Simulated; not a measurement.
# Atoms in V₄GaS₈

V₄GaS₈ (space group F4̄3m, No. 216), with a = 9.730 Å. The picture shows the structure after relaxing cell and atoms with PBE.

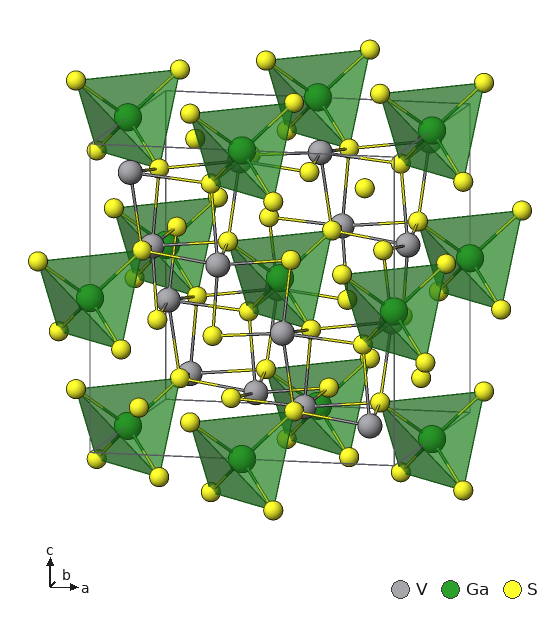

The Ga atoms sit inside the shaded polyhedra. The frame is the conventional cell. Atoms beyond the cell are drawn where they complete the neighbours of those inside.

Around each V lie six S, three at 2.30 Å and three at 2.54 Å. Around each Ga lie four S, at the corners of a regular tetrahedron, 2.30 Å away. No two GaS₄ tetrahedra have an atom in common. The bonds link all atoms into one three-dimensional net.

With 4 formula units in a cell of 921.2 Å³ the density is 3.82 g/cm³.

Run time: 2.4 min on 8 threads of Arm Neoverse V2, shared host (cell relaxation, PBE, spin-polarised, V4GaS8, 13 atoms, k-mesh 6×6×6, cutoff 420 eV).
